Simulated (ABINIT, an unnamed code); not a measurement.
# LiBr (Fm-3m): one start, several treatments of the self-energy

Aim: compare treatments of exchange, screening and correlation for the gap of LiBr (Fm-3m).

Program: ABINIT 10.8.3. Level of theory: PBE and many-body steps on it, plane waves. Results are calculated unless marked as measured.

## Step 1: Starting point

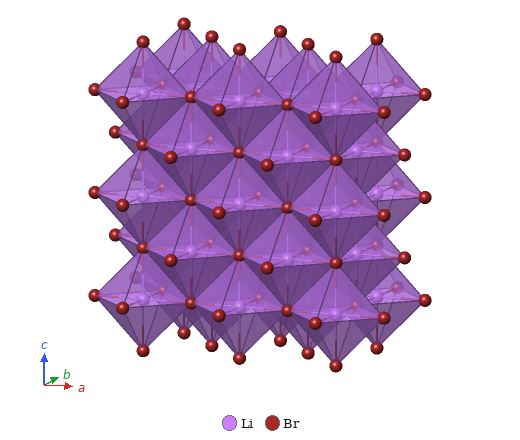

Start, viewed slightly off an axis; lithium purple, bromine red. 2×1×2 cells are drawn. This picture shows the conventional cell, with its axes. Some periodic images of atoms are drawn too.

The cell and positions come from the Crystallography Open Database and are kept as given unless a step says otherwise.

## Step 2: Empty states on the mesh, 6×6×6 mesh, 769 bands

This step: ABINIT 10.8.3; DFT, PBE, plane waves, norm-conserving pseudopotentials.

The sums over transitions need many empty states on a uniform mesh; this step solves for them.

Input file run.abi:

```
acell 3*1.0 Angstrom
rprim 
  0.000000000000 2.750650000000 2.750650000000
  2.750650000000 0.000000000000 2.750650000000
  2.750650000000 2.750650000000 0.000000000000
ntypat 2
znucl 3 35
natom 2
typat 1 2
xred 
  0.000000000000 0.000000000000 0.000000000000
  0.500000000000 0.500000000000 0.500000000000
pp_dirpath "pseudos"
pseudos "Li.upf, Br.upf"
ecut 33
ngkpt 6 6 6
nshiftk 1
shiftk 0 0 0
kptopt 1
chksymbreak 0
irdden 1
istwfk *1
nband 769
prtvol 0
optdriver 6
gwr_task "HDIAGO"
paral_kgb 0
occopt 1
indata_prefix "in"
outdata_prefix "out"
tmpdata_prefix "tmp"
```

Started as:

```bash
OMP_NUM_THREADS=1 mpirun -n 8 abinit run.abi > log
```

The log of the run:

```text
.Version 10.8.3 of ABINIT. v10.8.2 released Aug 2026.

 Symmetries : space group Fm -3 m (#225); Bravais cF (face-center cubic)
[... echo of the input left out ...]
== DATASET  1 ==================================================================
-   mpi_nproc: 8, omp_nthreads: 1 (-1 if OMP is not activated)

--- !DatasetInfo
iteration_state: {dtset: 1, }
dimensions: {natom: 2, nkpt: 16, mband: 769, nsppol: 1, nspinor: 1, nspden: 1, mpw: 2637, }
cutoff_energies: {ecut:  33.0, pawecutdg:  -1.0, }
[...]
Direct band gap semiconductor
 Fundamental gap:     4.938 (eV)
   VBM:     0.621 (eV) at k: [ 0.0000E+00,  0.0000E+00,  0.0000E+00]
   CBM:     5.559 (eV) at k: [ 0.0000E+00,  0.0000E+00,  0.0000E+00]
 Direct gap:         4.938 (eV) at k: [ 0.0000E+00,  0.0000E+00,  0.0000E+00]

== END DATASET(S) ==============================================================
================================================================================

 -outvars: echo values of variables after computation  --------
           etotal      0.0000000000E+00
            nband         769
             nkpt          16
          spgroup         225
 [... the other variables as echoed above ...]

 Calculation completed.
```

It took 88 s on 8 MPI ranks of Arm Neoverse N1, shared host; peak memory 3.5 GiB.

This step gave:

```yaml
gap: 4.938 eV
k_of_the_valence_top: 0, 0, 0
k_of_the_conduction_bottom: 0, 0, 0
least_direct_gap: 4.938 eV
k_points_computed: 16
lowest_point_of_the_top_converged_band_above_the_valence_top: 389.3689 eV
```

On this mesh the gap is 4.938 eV.

The density comes from a self-consistent run that is not shown.

## Step 3: Screening, 6×6×6 mesh, 313 bands, screening to 283 eV

The RPA dielectric matrix is built and inverted for each q.

This step: RPA screening on PBE, plane waves, norm-conserving pseudopotentials.

Edit run.abi of step 2 so:

```diff
@@ -20,10 +20,11 @@
 chksymbreak 0
-irdden 1
 istwfk *1
-nband 769
-prtvol 0
-optdriver 6
-gwr_task "HDIAGO"
-paral_kgb 0
 occopt 1
+irdwfk 1
+optdriver 3
+nband 313
+ecuteps 10.4
+inclvkb 2
+awtr 1
+symchi 1
 indata_prefix "in"
```

The log of the run:

```text
.Version 10.8.3 of ABINIT. v10.8.2 released Aug 2026.

 Symmetries : space group Fm -3 m (#225); Bravais cF (face-center cubic)
[... echo of the input left out ...]
== DATASET  1 ==================================================================
-   mpi_nproc: 8, omp_nthreads: 1 (-1 if OMP is not activated)

--- !DatasetInfo
iteration_state: {dtset: 1, }
dimensions: {natom: 2, nkpt: 16, mband: 313, nsppol: 1, nspinor: 1, nspden: 1, mpw: 2637, }
cutoff_energies: {ecut:  33.0, pawecutdg:  -1.0, }
electrons: {nelect:   1.00000000E+01, charge:   0.00000000E+00, occopt:   1.00000000E+00, tsmear:   1.00000000E-02, }

 SCREENING: Calculation of the susceptibility and dielectric matrices

 Based on a program developped by R.W. Godby, V. Olevano, G. Onida, and L. Reining.
 Incorporated in ABINIT by V. Olevano, G.-M. Rignanese, and M. Torrent.
.Using double precision arithmetic ; gwpc =  8

[... cell and pseudopotentials left out ...]
--------------------------------------------------------------------------------

 ==== K-mesh for the wavefunctions ====
 Number of points in the irreducible wedge :    16
[... list of points left out ...]
 Together with 48 symmetry operations and time-reversal symmetry
 yields   216 points in the full Brillouin Zone.

 ==== Q-mesh for the screening function ====
 Number of points in the irreducible wedge :    16
[... list of points left out ...]
 Together with 48 symmetry operations and time-reversal symmetry
 yields   216 points in the full Brillouin Zone.

 setmesh: FFT mesh size selected  =    30x   30x   30
          total number of points  =        27000

 vcoul_init : cutoff-mode = AUXILIARY_FUNCTION
 q-points for optical limit:   1
     1)      0.000010    0.000020    0.000030

- screening: taking advantage of time-reversal symmetry
- Maximum band index for partially occupied states nbvw = 5
- Remaining bands to be divided among processors   nbcw = 308
- Number of bands treated by each node ~38

 Number of electrons calculated from density =   10.0000; Expected =   10.0000
 average of density, n =  0.035601
 r_s =    1.8857
 omega_plasma =   18.2008 [eV]

 calculating chi0 at frequencies [eV] :
  1    0.000000E+00    0.000000E+00
  2    0.000000E+00    1.820075E+01

--------------------------------------------------------------------------------
  q-point number  1        q = ( 0.000000, 0.000000, 0.000000) [r.l.u.]
--------------------------------------------------------------------------------
[... chi0 elements left out ...]
 For q-point:  0.000010 0.000020 0.000030
  dielectric constant =   3.1699
  dielectric constant without local fields =   3.7701

  Average fulfillment of the sum rule on Im[epsilon] for q-point    1 :     98.46  [%]
[... wings left out ...]
  q-point number  2        q = ( 0.166667, 0.000000, 0.000000) [r.l.u.]
--------------------------------------------------------------------------------
[... chi0 elements left out ...]
  Average fulfillment of the sum rule on Im[epsilon] for q-point    2 :    102.66  [%]

 [... 14 further q-points ...]
```

The job ended after 14 min (8 MPI ranks; peak memory 3.9 GiB).

This step gave:

```yaml
eps_infinity_with_local_fields_on_this_mesh_along_the_program_s_q_direction: 3.170
the_same_without_local_fields: 3.770
plasma_frequency: 18.20 eV
plane_waves_in_the_screening_matrix: 459
```

Local fields lower ε∞ by 16 %.

## Step 4: G0W0, Godby-Needs plasmon pole

The self-energy is evaluated for the states that the input lists, and the levels follow from it, in one-shot runs by the linearised quasiparticle equation.

This step: G0W0 on PBE, plane waves, norm-conserving pseudopotentials.

Edit run.abi of step 3 so:

```diff
@@ -23,8 +23,15 @@
 irdwfk 1
-optdriver 3
+optdriver 4
 nband 313
+gwcalctyp 0
+ecutsigx 33
+symsigma 1
+nkptgw 1
+kptgw 
+  0.0000000000 0.0000000000 0.0000000000
+bdgw 
+  3 9
 ecuteps 10.4
-inclvkb 2
-awtr 1
-symchi 1
+irdscr 1
+ppmodel 1
 indata_prefix "in"
```

The log of the run:

```text
.Version 10.8.3 of ABINIT. v10.8.2 released Aug 2026.

 Symmetries : space group Fm -3 m (#225); Bravais cF (face-center cubic)
[... echo of the input left out ...]
== DATASET  1 ==================================================================
-   mpi_nproc: 8, omp_nthreads: 1 (-1 if OMP is not activated)

--- !DatasetInfo
iteration_state: {dtset: 1, }
dimensions: {natom: 2, nkpt: 16, mband: 313, nsppol: 1, nspinor: 1, nspden: 1, mpw: 2637, }
cutoff_energies: {ecut:  33.0, pawecutdg:  -1.0, }
electrons: {nelect:   1.00000000E+01, charge:   0.00000000E+00, occopt:   1.00000000E+00, tsmear:   1.00000000E-02, }

 SIGMA: Calculation of the GW corrections

 Based on a program developped by R.W. Godby, V. Olevano, G. Onida, and L. Reining.
 Incorporated in ABINIT by V. Olevano, G.-M. Rignanese, and M. Torrent.
.Using double precision arithmetic ; gwpc =  8

[... cell and pseudopotentials left out ...]
--------------------------------------------------------------------------------

 ==== K-mesh for the wavefunctions ====
 Number of points in the irreducible wedge :    16
[... list of points left out ...]
 Together with 48 symmetry operations and time-reversal symmetry
 yields   216 points in the full Brillouin Zone.

 ==== Q-mesh for screening function ====
 Number of points in the irreducible wedge :    16
[... list of points left out ...]
 Together with 48 symmetry operations and time-reversal symmetry
 yields   216 points in the full Brillouin Zone.

 vcoul_init : cutoff-mode = AUXILIARY_FUNCTION
 q-points for optical limit:   1
     1)      0.000010    0.000020    0.000030
 setmesh: FFT mesh size selected  =    40x   40x   40
          total number of points  =        64000

 Number of electrons calculated from density =   10.0000; Expected =   10.0000
 average of density, n =  0.035601
 r_s =    1.8857
 omega_plasma =   18.2008 [eV]

 === KS Band Gaps ===
  >>>> For spin  1
   Minimum direct gap =   4.9381 [eV], located at k-point      :   0.0000  0.0000  0.0000
   Fundamental gap    =   4.9381 [eV], Top of valence bands at :   0.0000  0.0000  0.0000
                                       Bottom of conduction at :   0.0000  0.0000  0.0000
 SIGMA fundamental parameters:
 PLASMON POLE MODEL  1
 number of plane-waves for SigmaX                 2637
 number of plane-waves for SigmaC and W            459
 number of plane-waves for wavefunctions          2637
 number of bands                                   313
 number of independent spin polarizations            1
 number of spinorial components                      1
 number of k-points in IBZ                          16
 number of q-points in IBZ                          16
 number of symmetry operations                      48
 number of k-points in BZ                          216
 number of q-points in BZ                          216
 number of frequencies for dSigma/dE                 9
 frequency step for dSigma/dE [eV]                0.25
 number of omega for Sigma on real axis              0
 max omega for Sigma on real axis  [eV]           0.00
 zcut for avoiding poles [eV]                     0.10

 EPSILON^-1 parameters (SCR file):
 dimension of the eps^-1 matrix on file            459
 dimension of the eps^-1 matrix used               459
 number of plane-waves for wavefunctions          2637
 number of bands                                   313
 number of q-points in IBZ                          16
 number of frequencies                               2
 number of real frequencies                          1
 number of imag frequencies                          1

 matrix elements of self-energy operator (all in [eV])

 Perturbative Calculation

--- !SelfEnergy_ee
iteration_state: {dtset: 1, }
kpoint     : [   0.000,    0.000,    0.000, ]
spin       : 1
KS_gap     :    4.938
QP_gap     :    7.153
Delta_QP_KS:    2.215
data: !SigmaeeData |
     Band     E0 <VxcDFT>   SigX SigC(E0)      Z dSigC/dE  Sig(E)    E-E0       E
        3   0.621 -13.197 -16.770   1.525   0.804  -0.243 -14.844  -1.648  -1.026
        4   0.621 -13.197 -16.770   1.525   0.804  -0.243 -14.844  -1.648  -1.026
        5   0.621 -13.197 -16.770   1.525   0.804  -0.243 -14.844  -1.648  -1.026
        6   5.559  -8.505  -4.368  -3.462   0.840  -0.190  -7.937   0.567   6.127
        7  11.140  -8.415  -3.746  -3.779   0.833  -0.201  -7.674   0.741  11.881
        8  11.140  -8.415  -3.746  -3.779   0.833  -0.201  -7.674   0.741  11.881
        9  11.140  -8.415  -3.746  -3.779   0.833  -0.201  -7.674   0.741  11.881

== END DATASET(S) ==============================================================
================================================================================

 -outvars: echo values of variables after computation  --------
           etotal      0.0000000000E+00
            nband         313
             nkpt          16
          spgroup         225
 [... the other variables as echoed above ...]

 Calculation completed.
```

Wall time 80 s (8 MPI ranks); peak memory 4.7 GiB.

This step gave:

- G0W0 gap on the points computed: 7.153 eV
- starting gap on the mesh: 4.938 eV
- k of the valence top: 0, 0, 0
- k of the conduction bottom: 0, 0, 0
- Z at the valence top: 0.804
- Z at the conduction bottom: 0.84
- least direct G0W0 gap on the computed points: 7.153 eV

The gap on the mesh goes from 4.94 eV to 7.15 eV, a correction of +2.21 eV.

## Step 5: G0W0, Hybertsen-Louie plasmon pole

Edit run.abi of step 4 so:

```diff
@@ -35,3 +35,3 @@
 irdscr 1
-ppmodel 1
+ppmodel 2
 indata_prefix "in"
```

The log of the run:

```text
.Version 10.8.3 of ABINIT. v10.8.2 released Aug 2026.

 Symmetries : space group Fm -3 m (#225); Bravais cF (face-center cubic)
[... echo of the input left out ...]
== DATASET  1 ==================================================================
-   mpi_nproc: 8, omp_nthreads: 1 (-1 if OMP is not activated)

--- !DatasetInfo
iteration_state: {dtset: 1, }
dimensions: {natom: 2, nkpt: 16, mband: 313, nsppol: 1, nspinor: 1, nspden: 1, mpw: 2637, }
cutoff_energies: {ecut:  33.0, pawecutdg:  -1.0, }
electrons: {nelect:   1.00000000E+01, charge:   0.00000000E+00, occopt:   1.00000000E+00, tsmear:   1.00000000E-02, }

 SIGMA: Calculation of the GW corrections

 Based on a program developped by R.W. Godby, V. Olevano, G. Onida, and L. Reining.
 Incorporated in ABINIT by V. Olevano, G.-M. Rignanese, and M. Torrent.
.Using double precision arithmetic ; gwpc =  8

[... cell and pseudopotentials left out ...]
--------------------------------------------------------------------------------

 ==== K-mesh for the wavefunctions ====
 Number of points in the irreducible wedge :    16
[... list of points left out ...]
 Together with 48 symmetry operations and time-reversal symmetry
 yields   216 points in the full Brillouin Zone.

 ==== Q-mesh for screening function ====
 Number of points in the irreducible wedge :    16
[... list of points left out ...]
 Together with 48 symmetry operations and time-reversal symmetry
 yields   216 points in the full Brillouin Zone.

 vcoul_init : cutoff-mode = AUXILIARY_FUNCTION
 q-points for optical limit:   1
     1)      0.000010    0.000020    0.000030
 setmesh: FFT mesh size selected  =    40x   40x   40
          total number of points  =        64000

 Number of electrons calculated from density =   10.0000; Expected =   10.0000
[...]
number of q-points in BZ                          216
 number of frequencies for dSigma/dE                 9
 frequency step for dSigma/dE [eV]                0.25
 number of omega for Sigma on real axis              0
 max omega for Sigma on real axis  [eV]           0.00
 zcut for avoiding poles [eV]                     0.10

 EPSILON^-1 parameters (SCR file):
 dimension of the eps^-1 matrix on file            459
 dimension of the eps^-1 matrix used               459
 number of plane-waves for wavefunctions          2637
 number of bands                                   313
 number of q-points in IBZ                          16
 number of frequencies                               2
 number of real frequencies                          1
 number of imag frequencies                          1

 matrix elements of self-energy operator (all in [eV])

 Perturbative Calculation

--- !SelfEnergy_ee
iteration_state: {dtset: 1, }
kpoint     : [   0.000,    0.000,    0.000, ]
spin       : 1
KS_gap     :    4.938
QP_gap     :    7.314
Delta_QP_KS:    2.376
data: !SigmaeeData |
     Band     E0 <VxcDFT>   SigX SigC(E0)      Z dSigC/dE  Sig(E)    E-E0       E
        3   0.621 -13.197 -16.770   1.163   0.834  -0.199 -15.206  -2.009  -1.388
        4   0.621 -13.197 -16.770   1.163   0.834  -0.199 -15.206  -2.009  -1.388
        5   0.621 -13.197 -16.770   1.163   0.834  -0.199 -15.206  -2.009  -1.388
        6   5.559  -8.505  -4.368  -3.712   0.864  -0.157  -8.138   0.367   5.926
        7  11.140  -8.415  -3.746  -4.002   0.861  -0.162  -7.840   0.575  11.715
        8  11.140  -8.415  -3.746  -4.002   0.861  -0.162  -7.840   0.575  11.715
        9  11.140  -8.415  -3.746  -4.002   0.861  -0.162  -7.840   0.575  11.715

== END DATASET(S) ==============================================================
================================================================================

 -outvars: echo values of variables after computation  --------
           etotal      0.0000000000E+00
            nband         313
             nkpt          16
          spgroup         225
 [... the other variables as echoed above ...]

 Calculation completed.
```

The job ended after 80 s (8 MPI ranks; peak memory 4.3 GiB; 11 min of CPU time).

Numbers from this step:

```
G0W0 gap on the points computed              : 7.314 eV
starting gap on the mesh                     : 4.938 eV
k of the valence top                         : 0, 0, 0
k of the conduction bottom                   : 0, 0, 0
Z at the valence top                         : 0.834
Z at the conduction bottom                   : 0.864
least direct G0W0 gap on the computed points : 7.314 eV
```

Against G0W0 in ABINIT (6×6×6 mesh, 313 bands, screening to 283 eV, Godby-Needs plasmon pole), the gap moves by +0.161 eV.

## Step 6: G0W0, Engel-Farid plasmon pole

Edit run.abi of step 5 so:

```diff
@@ -35,3 +35,3 @@
 irdscr 1
-ppmodel 2
+ppmodel 4
 indata_prefix "in"
```

The log of the run:

```text
.Version 10.8.3 of ABINIT. v10.8.2 released Aug 2026.

 Symmetries : space group Fm -3 m (#225); Bravais cF (face-center cubic)
[... echo of the input left out ...]
== DATASET  1 ==================================================================
-   mpi_nproc: 8, omp_nthreads: 1 (-1 if OMP is not activated)

--- !DatasetInfo
iteration_state: {dtset: 1, }
dimensions: {natom: 2, nkpt: 16, mband: 313, nsppol: 1, nspinor: 1, nspden: 1, mpw: 2637, }
cutoff_energies: {ecut:  33.0, pawecutdg:  -1.0, }
[...]
7  11.140  -8.415  -3.746  -3.914   0.840  -0.191  -7.780   0.634  11.774
        8  11.140  -8.415  -3.746  -3.914   0.840  -0.191  -7.780   0.634  11.774
        9  11.140  -8.415  -3.746  -3.914   0.840  -0.191  -7.780   0.634  11.774

== END DATASET(S) ==============================================================
================================================================================

 -outvars: echo values of variables after computation  --------
           etotal      0.0000000000E+00
            nband         313
             nkpt          16
          spgroup         225
 [... the other variables as echoed above ...]

 Calculation completed.
```

Wall time 41 s (8 MPI ranks); peak memory 3.8 GiB; 5.4 min of CPU time.

This step gave:

```
G0W0 gap on the points computed              : 7.276 eV
starting gap on the mesh                     : 4.938 eV
k of the valence top                         : 0, 0, 0
k of the conduction bottom                   : 0, 0, 0
least direct G0W0 gap on the computed points : 7.276 eV
```

Against G0W0 in ABINIT (6×6×6 mesh, 313 bands, screening to 283 eV, Godby-Needs plasmon pole), the gap moves by +0.123 eV.

## Step 7: One-shot Hartree-Fock

This step: one-shot Hartree-Fock on PBE, plane waves, norm-conserving pseudopotentials.

Edit run.abi of step 6 so:

```diff
@@ -24,4 +24,4 @@
 optdriver 4
-nband 313
-gwcalctyp 0
+nband 9
+gwcalctyp 5
 ecutsigx 33
@@ -33,5 +33,4 @@
   3 9
-ecuteps 10.4
-irdscr 1
-ppmodel 4
+ixc_sigma 40
+fftgw 31
 indata_prefix "in"
```

The log of the run:

```text
.Version 10.8.3 of ABINIT. v10.8.2 released Aug 2026.

 Symmetries : space group Fm -3 m (#225); Bravais cF (face-center cubic)
[... echo of the input left out ...]
== DATASET  1 ==================================================================
-   mpi_nproc: 8, omp_nthreads: 1 (-1 if OMP is not activated)

--- !DatasetInfo
iteration_state: {dtset: 1, }
dimensions: {natom: 2, nkpt: 16, mband: 9, nsppol: 1, nspinor: 1, nspden: 1, mpw: 2637, }
cutoff_energies: {ecut:  33.0, pawecutdg:  -1.0, }
[...]
7  11.140  -8.415  -3.746   0.000   1.000   0.000  -3.746   4.669  15.809
        8  11.140  -8.415  -3.746   0.000   1.000   0.000  -3.746   4.669  15.809
        9  11.140  -8.415  -3.746   0.000   1.000   0.000  -3.746   4.669  15.809

== END DATASET(S) ==============================================================
================================================================================

 -outvars: echo values of variables after computation  --------
           etotal      0.0000000000E+00
            nband           9
             nkpt          16
          spgroup         225
 [... the other variables as echoed above ...]

 Calculation completed.
```

Wall time 3.7 s (8 MPI ranks); peak memory 1 GiB.

Numbers from this step:

* quasiparticle gap on the points computed: 12.65 eV
* starting gap on the mesh: 4.938 eV
* k of the valence top: 0, 0, 0
* k of the conduction bottom: 0, 0, 0
* least direct quasiparticle gap on the computed points: 12.65 eV

Against G0W0 in ABINIT (6×6×6 mesh, 313 bands, screening to 283 eV, Godby-Needs plasmon pole), the gap moves by +5.495 eV.

(Part 1 of 2 ends here.)

[Paths, hosts, dates, memory and timing lines, banners, echoed tables and standing remarks are left out of the program output.]

[Logs are printed without paths, hosts, clocks, repeated set-up lines and the standing remarks that a program may print on its own settings, such as how far it seeks lower states.]

[Runs of the session that timed out or met a known fault of the program may be left out.]

[Hosts, paths, dates, database ids (printed as entryN), source tags and the programs' standing remarks are cut or masked in the printed files.]

[G0W0 gaps are taken among the corrected bands and points alone; a level outside them can change the order at an edge.]

[Where the unnamed code stands beside ABINIT at settings called matched, ABINIT's density can come from a denser mesh and the files from another edition; pairs whose starting gaps differed by over 0.03 eV were left out, so agreement reads better than it is.]
